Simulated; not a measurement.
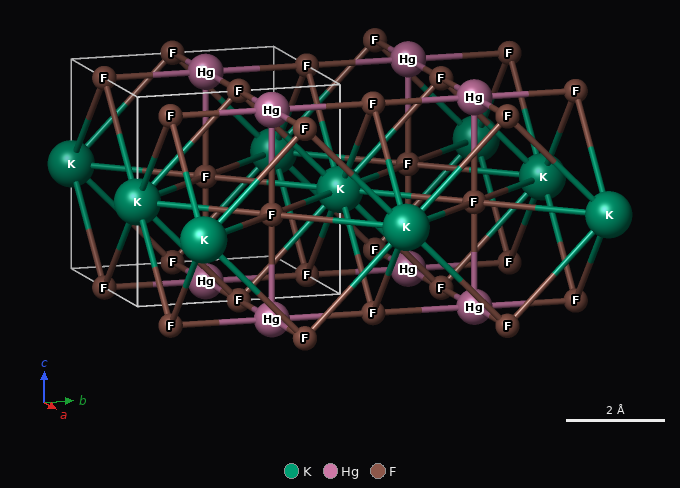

The input geometry (ball-and-stick view of the cell of the calculation, repeated 2 × 2 × 1, seen slightly off an axis). An atom can appear more than once, as a periodic image.

**Geometry relaxation of KHgF$_{3}$**

The run: geometry relaxation of KHgF$_{3}$ (Cmmm, 5 atoms in the cell). Method and program: DFT PBEsol, scalar-relativistic, plane waves, PAW, no spin polarisation.

The structure derives from an entry of the Crystallography Open Database. It belongs to a series of runs on one base structure; here: volume × 0.91, shape and atoms relaxed.

Input file
```yaml
crystal:
  lattice:
    - [3.0894837745, -3.0986946533, 0.0]
    - [3.0894837745, 3.0986946533, 0.0]
    - [0.0, 0.0, 4.3753257087]
  atoms:
    - { symbol: K, position: [0.0, 0.0, 0.5] }
    - { symbol: Hg, position: [0.5, 0.5, 0.0] }
    - { symbol: F, position: [0.5, 0.5, 0.5] }
    - { symbol: F, position: [0.5, 0.0, 0.0] }
    - { symbol: F, position: [0.0, 0.5, 0.0] }
basis:
  ecutwfc: 420
kpoints:
  mp_grid: { grid: [8, 8, 8] }
hamiltonian:
  xc: pbesol
scf:
  occupations: { method: gaussian, width: 0.02 }
output:
  forces: true
  stress: true
  eigenvalues: true
relax:
  adjacent_minimum: "off"
  f_tol: 0.01
  max_steps: 30
  cell: { stress_tol: 0.1, fix: [volume] }
```

Run as:
```bash
dft run input.yaml --threads 1 --pin off --max-ram 2560MiB --backend cpu --events-out ev --progress --plain --runs-dir out
```

What the program printed
```
Engine: dft, aarch64-unknown-linux-gnu
Pseudopotentials: kind: paw
Pseudopotential: K, paw, valence charge 9, recommended cutoff 420 eV (normal), K.paw
Pseudopotential: Hg, paw, valence charge 20, recommended cutoff 420 eV (normal), Hg.paw
Pseudopotential: F, paw, valence charge 7, recommended cutoff 420 eV (normal), F.paw
Functional definition: PBEsol
  exchange = pbesol_x
  correlation = pbesol_c
Crystal: 5 atoms, lattice volume = 83.773 Å³
Basis set: ecut = 420 eV, 1647 PW (Γ), exchange–correlation on 60×60×60 points (8 copies of the dense FFT grid, shifted against one another)
Bands: 30, of which v1, the nominal top of the filled ones, is band 25 counted from 1 (24 counted from 0)
Symmetry: 8 space group operations
Space group: Cmmm (ITA 65), of the structure as read, at distance tolerance 4.4e-5 Å
k-points: 105 of 512
Non-local potential: K, projectors of the file, l = 0: 3, l = 1: 2, l = 2: 2
Non-local potential: Hg, projectors of the file, l = 0: 3, l = 1: 2, l = 2: 2, l = 3: 1
Non-local potential: F, projectors of the file, l = 0: 2, l = 1: 2, l = 2: 1
PAW form: soft (Blöchl's): semilocal exchange-correlation on the pseudo side does not see the compensation charge
PAW frozen core: K, regenerated for the run's functional, and the local potential with it (the file was generated under x = pbe(κ = 0.804, μ = 0.2195149727645171), c = pbe(β = 0.06672455060314922))
PAW frozen core: Hg, regenerated for the run's functional, and the local potential with it (the file was generated under x = pbe(κ = 0.804, μ = 0.2195149727645171), c = pbe(β = 0.06672455060314922))
PAW frozen core: F, regenerated for the run's functional, and the local potential with it (the file was generated under x = pbe(κ = 0.804, μ = 0.2195149727645171), c = pbe(β = 0.06672455060314922))
PAW one-centre angular grid: K, 110 points (default); XC on 64 Gauss nodes
PAW one-centre angular grid: Hg, 590 points (default); XC on 64 Gauss nodes
PAW one-centre angular grid: F, 110 points (default); XC on 64 Gauss nodes
Initial density: superposition of atomic densities (neutral atoms: chi_scale 0, normalization atom), corrected by the library's trained network
Initial wavefunctions: pseudopotential atomic-orbital guess
Functional: x = pbesol(κ = 0.804, μ = 0.12345679012345678), c = pbesol(β = 0.046)
SCF iter   1: F=—  HF=-17586.451557 eV  |F-HF|=—  |Δ(HF+E_count)|=         —  Δρ=1.28e-2  dr2=8.66e-2  ethr=1.77e-3  ⟨swp⟩=6.4  Hψ=13723  notcnv=0
preconditioner: auto → Resta (q_TF=auto, 2.503 Å⁻¹)  ε∞=4.0  [insulator: Δε(μ)=0.159 eV  Ē_g=14.716 eV  σ=0.020 eV  W_gap=1.00  n_scr=26 (ndim 8)  ℏωp=25.7 eV  f_vac=0.155  D(μ)=0.00/eV (n_scr^D=0)  ε∞_Penn≈4.0]
SCF iter   2: F=—  HF=-17586.428435 eV  |F-HF|=—  |Δ(HF+E_count)|=   2.31e-2  Δρ=2.52e-3  dr2=2.46e-3  ethr=1.73e-4  ⟨swp⟩=2.1  Hψ=6509  notcnv=0  defer=103
SCF iter   3: F=—  HF=-17586.428025 eV  |F-HF|=—  |Δ(HF+E_count)|=   4.11e-4  Δρ=9.02e-4  dr2=4.53e-4  ethr=4.92e-6  ⟨swp⟩=2.1  Hψ=4700  notcnv=0  defer=104
SCF iter   4: F=—  HF=-17586.428062 eV  |F-HF|=—  |Δ(HF+E_count)|=   3.75e-5  Δρ=2.24e-4  dr2=3.04e-5  ethr=9.06e-7  ⟨swp⟩=2.7  Hψ=5351  notcnv=0  defer=104
SCF iter   5: F=—  HF=-17586.428114 eV  |F-HF|=—  |Δ(HF+E_count)|=   5.23e-5  Δρ=3.68e-5  dr2=1.09e-6  ethr=6.07e-8  ⟨swp⟩=2.0  Hψ=4846  notcnv=0  defer=104
SCF iter   6: F=—  HF=-17586.428117 eV  |F-HF|=—  |Δ(HF+E_count)|=   2.12e-6  Δρ=1.21e-5  dr2=1.03e-7  ethr=2.00e-10  ⟨swp⟩=7.8  Hψ=13476  notcnv=0
SCF iter   7: F=-17586.428117 eV  HF=-17586.428117 eV  |F-HF|=6.01e-8  |Δ(HF+E_count)|=   5.13e-8  Δρ=1.20e-5  dr2=8.21e-8  ethr=2.00e-10  ⟨swp⟩=5.0  Hψ=11182  notcnv=0
SCF 1 converged in 7 iterations: F = -17586.428117 eV  dr2 = 8.21e-8
  greatest PAW one-centre occupation: 1.000 electrons in one spin orbital (limit 2), on the Hg atom at site 1 (counted from 0), in its partial waves of l = 1
relax step   1: F+E_penalty+E_count = -17586.42811659 eV  Δ(F+E_penalty+E_count) = +0.000e0 eV  max|allowed force component| = 2.064e-28 eV/Å  Δτ_max = 0.0000 Å  P = +6.868 GPa  Ω = 83.773 Å³  fix = [volume]  reactions: volume +6.868 GPa  (7 SCF iters, dr2 threshold 1.00e-7 eV, accepted)
Initial density: handed on by an earlier stage of this run
Initial wavefunctions: pseudopotential atomic-orbital guess (no wavefunctions were taken with the density)
iter 1 solved again at ethr=3.48e-7 eV; its pass at ethr=3.10e-3 eV (dr2=1.74e-4 eV) is discarded
SCF iter   1: F=—  HF=-17586.428080 eV  |F-HF|=—  |Δ(HF+E_count)|=         —  Δρ=1.90e-5  dr2=1.20e-7  ethr=3.48e-7  ⟨swp⟩=3.0  Hψ=20831  notcnv=0
eigensolver tolerance schedule: the retry pair's looser diagonalisation over-reported the residual by 1448.52 of it (diagonalisation noise at 0.19 of the residual, at the tolerance the schedule requests for it); recorded, not acted on — ethr = c·dr2/N_el stays at c = 1.0e-1
preconditioner: auto → Resta (q_TF=auto, 2.503 Å⁻¹)  ε∞=4.0  [insulator: Δε(μ)=0.287 eV  Ē_g=14.801 eV  σ=0.020 eV  W_gap=1.00  n_scr=26 (ndim 8)  ℏωp=25.7 eV  f_vac=0.148  D(μ)=0.00/eV (n_scr^D=0)  ε∞_Penn≈4.0]
SCF iter   2: F=—  HF=-17586.428117 eV  |F-HF|=—  |Δ(HF+E_count)|=   3.61e-5  Δρ=7.53e-6  dr2=2.62e-8  ethr=2.40e-10  ⟨swp⟩=3.0  Hψ=7192  notcnv=0
SCF iter   3: F=—  HF=-17586.428117 eV  |F-HF|=—  |Δ(HF+E_count)|=   1.01e-9  Δρ=3.74e-6  dr2=7.58e-9  ethr=5.23e-11  ⟨swp⟩=2.0  Hψ=3933  notcnv=0
SCF iter   4: F=—  HF=-17586.428117 eV  |F-HF|=—  |Δ(HF+E_count)|=   3.43e-9  Δρ=1.59e-6  dr2=1.95e-9  ethr=1.52e-11  ⟨swp⟩=2.0  Hψ=4656  notcnv=0
SCF iter   5: F=—  HF=-17586.428117 eV  |F-HF|=—  |Δ(HF+E_count)|=  1.35e-10  Δρ=9.87e-7  dr2=4.37e-10  ethr=3.91e-12  ⟨swp⟩=2.0  Hψ=5008  notcnv=0
SCF iter   6: F=—  HF=-17586.428117 eV  |F-HF|=—  |Δ(HF+E_count)|=  7.28e-12  Δρ=1.28e-6  dr2=3.31e-10  ethr=1.00e-12  ⟨swp⟩=4.0  Hψ=10392  notcnv=0
SCF iter   7: F=-17586.428117 eV  HF=-17586.428117 eV  |F-HF|=8.37e-11  |Δ(HF+E_count)|=  8.73e-11  Δρ=9.25e-7  dr2=1.66e-10  ethr=1.00e-12  ⟨swp⟩=2.2  Hψ=9365  notcnv=0
SCF 2 converged in 7 iterations: F = -17586.428117 eV  dr2 = 1.66e-10
relax step   2: F+E_penalty+E_count = -17586.42811664 eV  Δ(F+E_penalty+E_count) = -5.117e-8 eV  max|allowed force component| = 2.073e-28 eV/Å  Δτ_max = 0.0000 Å  P = +6.868 GPa  Ω = 83.773 Å³  fix = [volume]  reactions: volume +6.868 GPa  stress off target by 9.95e-3 GPa on what of the cell is left free  SCF on the basis re-selected at this cell (its energy is not comparable with the rows above)  (7 SCF iters)
```

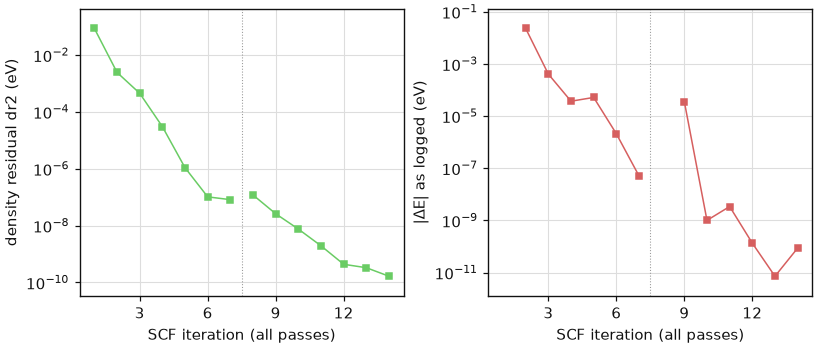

Convergence of the self-consistent field: density residual dr2 and size of the energy change against the SCF iteration. The dotted lines part the SCF passes of the relaxation: geometry steps, rejected trials and re-solves on a re-selected basis. The passes take 7 and 7 iterations.

```
basis re-selected at this cell: Δ(F+E_penalty+E_count) = -5.117e-8 eV, ΔP = -0.000 GPa vs the last step (what re-selecting the basis moved, of the pressure what is left beyond the Pulay correction that the steps carried, after the strain that the cell walked since its last selection, with what the two solves' SCF thresholds leave and, on support functions, any second-order correction that the steps lacked; it is no measure of the basis error at this ecutwfc). This SCF's stress stands 9.95e-3 GPa from its target on what of the cell is left free (relax.cell.stress_tol is 1.00e-1 GPa) and its largest allowed force component is 2.07e-28 eV/Å (relax.f_tol is 1.00e-2 eV/Å): within both
SCF converged after 7 iterations
Free energy (F): -17586.428117 eV
Harris-Foulkes:  -17586.428117 eV  (|F-HF|=8.37e-11)
Internal energy: -17586.428117 eV  (E = F + TS)
E sigma→0 (E₀):  -17586.428117 eV
Fermi energy:    6.296686 eV
--- Per-component energies (eV) ---
  E_band       = -671.242927
  E_kinetic    = 1476.645582
  E_local      = -5863.829150  (includes V_loc(G=0)·N_el)
  E_nonlocal   = 316.447852
  E_hartree    = 2398.484256
  E_xc         = -587.086223
  E_vxc        = -727.980676  (∫ρ·V_xc dr)
  E_paw        = -11143.987671  (= ΣΔE_a)
  E_vpaw       = -669.501244  (= ΣTr[D̂ρ^β])
  E_aug_tail   = 0.006562  (compensation charges beyond the density's cutoff)
  E_ewald      = -4183.673188
  E_core_change = 0.563864  (= ΣΔE_core)
  E_smearing   = -0.000000  (= −TS)
  E_closure    = 0.000000  (closes the sum)
  Σ components = -17586.428117   (vs F -17586.428117, Δ=0.00e0)
--- Forces (eV/Å), atoms counted from 1 ---
  atom   1  K     -0.00000000     0.00000000     0.00000000
  atom   2  Hg     0.00000000     0.00000000    -0.00000000
  atom   3  F     -0.00000000     0.00000000     0.00000000
  atom   4  F      0.00000000     0.00000000    -0.00000000
  atom   5  F      0.00000000    -0.00000000    -0.00000000
  max |Σ_I F_I| component: 3.83e-28 eV/Å
--- Stress (GPa, compression-positive) ---
        6.872079       0.000000       0.000000
        0.000000       6.857862      -0.000000
        0.000000      -0.000000       6.873487
  P = ⅓ Tr σ = 6.8678 GPa (68.678 kbar)
--- Band table (eV; the first three rows and the last of 105) ---
  k-point 0: bands = ["-106.5911", "-55.1020", "-55.1017", "-55.1012", "-22.8376", "-16.4191", "-16.0921", "-16.0913", "-6.3674", "-6.3670", "-6.3666", "1.0110", "1.0133", "1.0173", "1.1996", "1.2004", "1.2010", "1.9281", "1.9283", "2.6984", "2.7018", "2.7035", "2.7328", "2.7357", "2.7392", "6.4379", "12.4951", "12.8715", "12.8718", "15.0374"]
  k-point 1: bands = ["-106.5911", "-55.1020", "-55.1017", "-55.1012", "-22.8367", "-16.4039", "-16.0909", "-16.0905", "-6.3699", "-6.3654", "-6.3645", "0.3426", "0.9420", "0.9454", "1.1733", "1.1749", "1.2016", "1.9285", "2.1906", "2.6814", "2.7059", "2.7190", "2.8425", "2.8439", "2.9814", "6.7748", "12.5228", "12.9675", "12.9944", "14.9395"]
  k-point 2: bands = ["-106.5911", "-55.1020", "-55.1019", "-55.1012", "-22.8346", "-16.3685", "-16.0899", "-16.0851", "-6.3769", "-6.3604", "-6.3595", "-0.5471", "0.7759", "0.7765", "1.1459", "1.1504", "1.2045", "1.9296", "2.1941", "2.6339", "2.6909", "2.7043", "3.1054", "3.1069", "3.4587", "7.6780", "12.3413", "13.2072", "13.5414", "14.7474"]
  k-point 104: bands = ["-106.5911", "-55.1024", "-55.1021", "-55.1016", "-22.8231", "-16.0694", "-16.0691", "-16.0667", "-6.4406", "-6.4405", "-6.4402", "-1.3899", "-1.3888", "-1.3383", "0.0440", "0.0461", "0.0470", "3.1313", "3.1323", "3.1327", "3.5494", "3.5498", "3.5504", "6.1507", "6.1514", "12.2319", "12.2686", "12.2770", "12.2851", "14.8115"]
--- Relaxed structure (1 steps of the walk, 1 accepted, 1 SCFs on fresh bases) ---
  F+E_penalty+E_count = -17586.42811664 eV   max|allowed force component| = 2.073e-28 eV/Å   (the final SCF, on the basis selected at the relaxed cell)
  cell:  # Å, volume = 83.7732 Å³
    - [3.0894837745, -3.0986946533, 0.0]
    - [3.0894837745, 3.0986946533, 0.0]
    - [0.0, 0.0, 4.3753257087]
  atoms:
    - { symbol: K, position: [0.0, 0.0, 0.5000000000000001] }
    - { symbol: Hg, position: [0.5, 0.5, 0.0] }
    - { symbol: F, position: [0.5, 0.5, 0.5000000000000001] }
    - { symbol: F, position: [0.5, 0.0, 0.0] }
    - { symbol: F, position: [0.0, 0.5, 0.0] }
```

Trajectory as extended XYZ (Å, eV, eV/Å), 2 frames, from step=1 to step=2
```
5
Lattice="3.0895 -3.0987 0.0000 3.0895 3.0987 0.0000 0.0000 0.0000 4.3753" Properties=species:S:1:pos:R:3:forces:R:3 step=1 energy=-17586.42812 pressure_GPa=6.87
K     0.0000    0.0000    2.1877    0.0000   0.0000   0.0000
Hg    3.0895    0.0000    0.0000    0.0000   0.0000   0.0000
F     3.0895    0.0000    2.1877    0.0000   0.0000   0.0000
F     1.5447   -1.5493    0.0000    0.0000   0.0000   0.0000
F     1.5447    1.5493    0.0000    0.0000   0.0000   0.0000
5
Lattice="3.0895 -3.0987 0.0000 3.0895 3.0987 0.0000 0.0000 0.0000 4.3753" Properties=species:S:1:pos:R:3:forces:R:3 step=2 energy=-17586.42812 pressure_GPa=6.87
K     0.0000    0.0000    2.1877    0.0000   0.0000   0.0000
Hg    3.0895    0.0000    0.0000    0.0000   0.0000   0.0000
F     3.0895    0.0000    2.1877    0.0000   0.0000   0.0000
F     1.5447   -1.5493    0.0000    0.0000   0.0000   0.0000
F     1.5447    1.5493    0.0000    0.0000   0.0000   0.0000
```

Key numbers

| quantity | value |
| --- | --- |
| outcome | converged |
| space group (tolerance 0.01 Å) | Cmmm (65) |
| electrons treated | 50 |
| free energy | −17586.4281 eV |
| Fermi energy | 6.297 eV |
| gap on the k-point mesh | 0.29 eV |
| pressure | 6.87 GPa |
| final volume | 83.77 Å³ |
| largest force (length of the vector) at the end | under 0.001 eV/Å |
| final cell | a = 4.376 Å, b = 4.376 Å, c = 4.375 Å, α = 90.00°, β = 90.00°, γ = 90.17° |
| hardware | 1 thread of Arm Neoverse V2, 24 GiB of memory available, shared host |
| wall time | 32 s |
| peak memory | 0.47 GiB |

Notes

Spin–orbit coupling is left out, which matters for Hg. The cell is under a pressure of 6.9 GPa at this level, so it is not at its equilibrium volume.
